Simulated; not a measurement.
# Angle-resolved view of monolayer VO2F, part 4 of 5

How far below the vacuum do the levels of monolayer VO2F lie, and where along the normal do they sit?

DFT, r2SCAN+U, plane-wave PAW, default files, scalar-relativistic (the session's first sound run).

So far, ionisation potential, upper face (eV): step 3 (relaxing the atoms) 9.35.

## Step 4: Layer-resolved bands, DOS and potential (continued)

Regions along c: top from 10.4 to 13.9 Å, middle from 8.1 to 9.3 Å, bottom from 3.5 to 7.0 Å.

States with weight above 0.08 nearest the zero at X of the zone, within the window kept, -4.3 to 5.4 eV (levels that the program groups as degenerate share a row):

| E (eV) | weight, total | weight, top | weight, middle | weight, bottom | spin |
| --- | --- | --- | --- | --- | --- |
| -2.93 | 1.00 | 0.03 | 0.17 | 0.01 | down |
| -2.93 | 1.00 | 0.03 | 0.17 | 0.01 | up |
| -1.52 | 1.00 | 0.00 | 0.59 | 0.02 | down |
| -1.52 | 1.00 | 0.00 | 0.59 | 0.02 | up |
| -1.38 | 1.00 | 0.02 | 0.40 | 0.01 | down |
| -1.38 | 1.00 | 0.02 | 0.40 | 0.01 | up |
| -1.33 | 1.00 | 0.01 | 0.25 | 0.13 | down |
| -1.33 | 1.00 | 0.01 | 0.25 | 0.13 | up |
| -0.97 | 1.00 | 0.00 | 0.18 | 0.10 | down |
| -0.97 | 1.00 | 0.00 | 0.18 | 0.10 | up |

States with weight above 0.08 nearest the zero at Γ of the zone, within the window kept, -4.3 to 5.4 eV (levels that the program groups as degenerate share a row):

| E (eV) | weight, total | weight, top | weight, middle | weight, bottom | spin |
| --- | --- | --- | --- | --- | --- |
| -2.40 | 1.00 | 0.03 | 0.10 | 0.00 | down |
| -2.40 | 1.00 | 0.03 | 0.10 | 0.00 | up |
| -2.27 | 1.00 | 0.00 | 0.41 | 0.03 | down |
| -2.27 | 1.00 | 0.00 | 0.41 | 0.03 | up |
| -1.70 | 1.00 | 0.02 | 0.48 | 0.02 | down |
| -1.70 | 1.00 | 0.02 | 0.48 | 0.02 | up |
| -1.15 | 1.00 | 0.00 | 0.65 | 0.01 | down |
| -1.15 | 1.00 | 0.00 | 0.65 | 0.01 | up |
| -0.99 | 1.00 | 0.01 | 0.28 | 0.06 | down |
| -0.99 | 1.00 | 0.01 | 0.28 | 0.06 | up |

States with weight above 0.08 nearest the zero at Y of the zone, within the window kept, -4.3 to 5.4 eV (levels that the program groups as degenerate share a row):

| E (eV) | weight, total | weight, top | weight, middle | weight, bottom | spin |
| --- | --- | --- | --- | --- | --- |
| -2.67 | 1.00 | 0.02 | 0.27 | 0.13 | down |
| -2.67 | 1.00 | 0.02 | 0.27 | 0.13 | up |
| -2.50 | 1.00 | 0.03 | 0.15 | 0.00 | down |
| -2.50 | 1.00 | 0.03 | 0.15 | 0.00 | up |
| -1.43 | 1.00 | 0.02 | 0.30 | 0.03 | down |
| -1.43 | 1.00 | 0.02 | 0.30 | 0.03 | up |
| -1.12 | 1.00 | 0.00 | 0.56 | 0.01 | down |
| -1.12 | 1.00 | 0.00 | 0.56 | 0.01 | up |
| -0.34 | 1.00 | 0.00 | 0.23 | 0.04 | down |
| -0.34 | 1.00 | 0.00 | 0.23 | 0.04 | up |

States with weight above 0.08 nearest the zero at S of the zone, within the window kept, -4.3 to 5.4 eV (levels that the program groups as degenerate share a row):

| E (eV) | weight, total | weight, top | weight, middle | weight, bottom | spin |
| --- | --- | --- | --- | --- | --- |
| -2.73 | 1.00 | 0.01 | 0.33 | 0.01 | down |
| -2.73 | 1.00 | 0.01 | 0.33 | 0.01 | up |
| -1.19 | 1.00 | 0.00 | 0.16 | 0.19 | down |
| -1.19 | 1.00 | 0.00 | 0.16 | 0.19 | up |
| -0.99 | 1.00 | 0.02 | 0.34 | 0.01 | down |
| -0.99 | 1.00 | 0.02 | 0.34 | 0.01 | up |
| -0.12 | 1.00 | 0.00 | 0.32 | 0.04 | down |
| -0.12 | 1.00 | 0.00 | 0.32 | 0.04 | up |
| 3.24 | 1.00 | 0.01 | 0.55 | 0.04 | down |
| 3.24 | 1.00 | 0.01 | 0.55 | 0.04 | up |

The largest force component on a free atom is 0.006 eV/Å, so the atoms are at rest for these settings too. The starting moments died away, so the state found is non-magnetic.

## Step 5: Core levels by total-energy differences

System of this step: VO2F. The cell holds 16 atoms: 4 F, 8 O and 4 V. Its edges and angles: a = 6.251 Å, b = 8.361 Å, c = 17.453 Å, α = 90.0°, β = 90.0°, γ = 90.0°. It derives from VO2F. How the cell was made: sheets cut from a layered crystal; 1 sheet. Regions: L1, 4 atoms (4 F); L2, 8 atoms (4 V and 4 O); L3, 4 atoms (4 O). Vacuum lies along c.

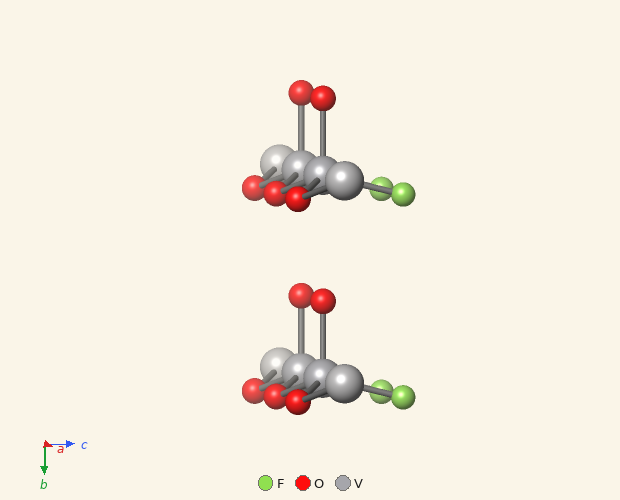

The cell of this step (fluorine green, oxygen red, vanadium grey). Some periodic images of atoms are drawn too.

Core levels are what XPS measures. Each chosen atom gets a core hole in a self-consistent pass of its own, in a cell repeated 2×2×1 to part the hole from its images.

Input file input.yaml:

```yaml
crystal:
  lattice:
    - [6.2512987857, 0.0, 0.0]
    - [0.0, 8.3612599039, 0.0]
    - [0.0, 0.0, 17.453189806]
  atoms:
    - { symbol: F, position: [0.25, 0.3173421165, 0.5684280645] }
    - { symbol: F, position: [0.25, 0.8173421165, 0.5684280645] }
    - { symbol: F, position: [0.75, 0.3173421165, 0.5684280645] }
    - { symbol: F, position: [0.75, 0.8173421165, 0.5684280645] }
    - { symbol: O, position: [0.25, 0.0796755032, 0.4728893893] }
    - { symbol: O, position: [0.25, 0.5796755032, 0.4728893893] }
    - { symbol: O, position: [0.75, 0.0796755032, 0.4728893893] }
    - { symbol: O, position: [0.75, 0.5796755032, 0.4728893893] }
    - { symbol: V, position: [0.25, 0.268960186, 0.4727327823], spin: 2.0 }
    - { symbol: V, position: [0.25, 0.768960186, 0.4727327823], spin: 2.0 }
    - { symbol: V, position: [0.75, 0.268960186, 0.4727327823], spin: 2.0 }
    - { symbol: V, position: [0.75, 0.768960186, 0.4727327823], spin: 2.0 }
    - { symbol: O, position: [0.0, 0.3206319232, 0.4301406449] }
    - { symbol: O, position: [0.0, 0.8206319232, 0.4301406449] }
    - { symbol: O, position: [0.5, 0.3206319232, 0.4301406449] }
    - { symbol: O, position: [0.5, 0.8206319232, 0.4301406449] }
magnetization:
  spin_polarized: true
kpoints:
  mp_grid: { grid: [4, 4, 1] }
scf:
  occupations: { method: fermi_dirac, width: 0.02 }
  n_extra_bands: 8
hamiltonian:
  xc: r2scan
  pseudopotentials: { kind: paw }
  hubbard: [{ species: V, l: d, u_eff: 1.6 }]
output:
  forces: true
  write_potential: true
  volumetric_format: []
  core_levels:
    shells: { O: "1s", F: "1s", V: "2p" }
    counted_from: conduction_bottom
efield:
  axis: 3
  dipole_correction: true
```

On the command line:

```bash
> dft run input.yaml --threads 2 --pin off --max-ram 4096MiB --backend cpu --events-out ev --progress --plain --runs-dir out
```

Numbers of over 12 decimals in the logs are rounded to 6 here.

The log of the run:

```text
Warning: the band count 72 (scf.n_extra_bands) hosts the net moment |M| = 8.0000 μB (N_el = 128) but caps the reachable moment at 2·n_bands − N_el = 16.0000 μB, below the 84 bands that the automatic rule leaves for it — a moment growing past the seed, or the majority channel's smearing tail, pins there with fewer empty majority states than that count leaves; raise or omit scf.n_extra_bands unless the cap is intended
F: projections on atomic orbitals take those of the free atom [He] 2s2 2p5, of charge +0.00 (hamiltonian.pseudopotentials.projection_atoms); the dataset's partial waves leave at most 1.6e-8 of an orbital's norm unspanned inside its sphere
O: projections on atomic orbitals take those of the free atom [He] 2s2 2p4, of charge +0.00 (hamiltonian.pseudopotentials.projection_atoms); the dataset's partial waves leave at most 1.9e-8 of an orbital's norm unspanned inside its sphere
V: projections on atomic orbitals take those of the free atom [Ne] 3s2 3p6 3d3 4s2, of charge +0.00 (hamiltonian.pseudopotentials.projection_atoms); the dataset's partial waves leave at most 5.8e-7 of an orbital's norm unspanned inside its sphere
scf.n_extra_bands = 8 over 64 filled bands (N_el = 128.0): the run solves 72 bands
Engine: dft, x86_64-unknown-linux-gnu
Pseudopotentials: kind: paw
Pseudopotential: F, paw, valence charge 7, recommended cutoff 500 eV (meta_gga), F.paw
Pseudopotential: O, paw, valence charge 6, recommended cutoff 500 eV (meta_gga), O.paw
Pseudopotential: V, paw, valence charge 13, recommended cutoff 500 eV (meta_gga), V.paw
Functional definition: r2SCAN
  parameter k0 = 0.174
  parameter k1 = 0.065
  parameter a1 = 4.9479
  exchange = r2scan_x(k0 = k0, k1 = k1, a1 = a1)
  correlation = r2scan_c
Crystal: 16 atoms, lattice volume = 912.256 Å³
Basis set: ecut = 500 eV, 23159 PW (Γ), exchange–correlation on 192×256×512 points (64 copies of the dense FFT grid, shifted against one another)
Bands: 72, of which v1, the nominal top of the filled ones, is band 64 counted from 1 (63 counted from 0)
Symmetry: 8 space group operations
k-points: 9 of 16 (time reversal used)
Non-local potential: F, projectors of the file, l = 0: 2, l = 1: 2, l = 2: 1
Non-local potential: O, projectors of the file, l = 0: 2, l = 1: 2, l = 2: 1
Non-local potential: V, projectors of the file, l = 0: 3, l = 1: 2, l = 2: 3, l = 3: 1
PAW form: soft (Blöchl's): semilocal exchange-correlation on the pseudo side does not see the compensation charge
PAW frozen core: F, regenerated for the run's functional (the file was generated under x = pbe(κ = 0.804, μ = 0.219515), c = pbe(β = 0.066725))
[...]
Σ components = -19457.371268   (vs F -19457.371268, Δ=0.00e0)
--- Forces (eV/Å), atoms counted from 1 ---
  atom   1  F     -0.00000000     0.00020079     0.00560302
  atom   2  F     -0.00000000     0.00020079     0.00560302
  atom   3  F      0.00000000     0.00020079     0.00560302
  atom   4  F      0.00000000     0.00020079     0.00560302
  atom   5  O     -0.00000000    -0.00574940     0.00023593
  atom   6  O     -0.00000000    -0.00574940     0.00023593
  atom   7  O     -0.00000000    -0.00574940     0.00023593
  atom   8  O     -0.00000000    -0.00574940     0.00023593
[...]
atom  13  O     -0.00000000     0.00134372    -0.00625047
  atom  14  O     -0.00000000     0.00134372    -0.00625047
  atom  15  O      0.00000000     0.00134372    -0.00625047
  atom  16  O      0.00000000     0.00134372    -0.00625047
  max |Σ_I F_I| component: 8.84e-4 eV/Å
--- Band table (eV; the first three rows and the last of 18) ---
  k-point 0 ↑: bands = [... 60 lower, -7.0340, -7.0119, -6.3883, -6.1703, -3.0624, -2.8099, -2.8087, -2.7021, ... 4 higher]
  k-point 1 ↑: bands = [... 60 lower, -6.8940, -6.8915, -6.4531, -6.2843, -3.0159, -2.8415, -2.7979, -2.7224, ... 4 higher]
  k-point 2 ↑: bands = [... 60 lower, -6.6379, -6.6379, -6.5787, -6.5787, -2.9233, -2.9233, -2.7641, -2.7641, ... 4 higher]
  k-point 8 ↓: bands = [... 60 lower, -6.4280, -6.4280, -6.4280, -6.4280, -2.3645, -2.3645, -2.3645, -2.3645, ... 4 higher]
Occupation matrices written to <dir>
--- Core levels from the conduction bottom, as differences alone (as output.core_levels.counted_from types it; a hole's nearest image at 6.3 Å) ---
  atom         alike  shell      binding/eV   shift/eV difference/eV images/eV   SCF
  F 0              4     1s               –     +0.000       683.586         –    16
  O 4              4     1s               –          –             –         –     –
  V 8              4     2p               –          –             –         –     –
  O 12             4     1s               –          –             –         –     –
  the dataset of F with a 1s hole: scattering error 0.016 eV (0.001 eV in the local channel); free atom: scalar-relativistic, large and small components
  the dataset of O with a 1s hole: scattering error 0.001 eV (0.001 eV in the local channel); free atom: scalar-relativistic, large and small components
  the dataset of V with a 2p hole: scattering error 0.001 eV; free atom: scalar-relativistic, large and small components
  the two lines of V's 2p: 2p1/2 +4.609 eV and 2p3/2 -2.305 eV off its levels, 1 : 2 in strength
  F 0 1s: negative_dielectric_reading, stability_check_not_made
  O 4 1s: not solved: the run was stopped or passed its maximum of memory
  V 8 2p: not solved: the run was stopped or passed its maximum of memory
  O 12 1s: not solved: the run was stopped or passed its maximum of memory
Error: SIGTERM received: cancelled by the caller after 0 completed passes of a stage behind a converged SCF, in an analysis behind the self-consistent cycle: that cycle's result was reported, and what else the deck asks for behind it is given out only as far as it was finished by then, or is formed of that: a new run makes the rest, from the state that this one saved, where it saved one
[key lines of the parts left out:]
SCF converged after 24 iterations
Magnetization: 0.0000 μB (64.0000 up, 64.0000 down)
Free energy (F): -19457.371268 eV
Fermi energy:    -4.548098 eV
Dipole field:    D = -0.080211 V/Å  (p = -0.404381 e·Å, saw-weighted, corrected)
Work function:   Φ+ = 7.8516 eV   Φ− = 6.4517 eV
```

Run time: 24 min. Hardware: 2 threads of Intel Xeon 6975P-C (Granite Rapids), shared host; peak memory 3.7 GiB.

The run was cut off at the time limit after its SCF loop had closed; no result of it is taken.

The program's message: “Error: SIGTERM received: cancelled by the caller after 0 completed passes of a stage behind a converged SCF, in an analysis behind the self-consistent cycle: that cycle's result was reported, and what …”

(Continued in part 5 of 5.)

[Logs are printed without paths, hosts, clocks, repeated set-up lines and the standing remarks that a program may print on its own settings, such as how far it seeks lower states.]

[Hosts, paths, dates, database ids (printed as entryN), source tags and the programs' standing remarks are cut or masked in the printed files.]

[Maps of the electrostatic potential energy from the program leave out the sawtooth potential of an applied field or a dipole correction, so their vacuum need not be flat; work functions include it.]
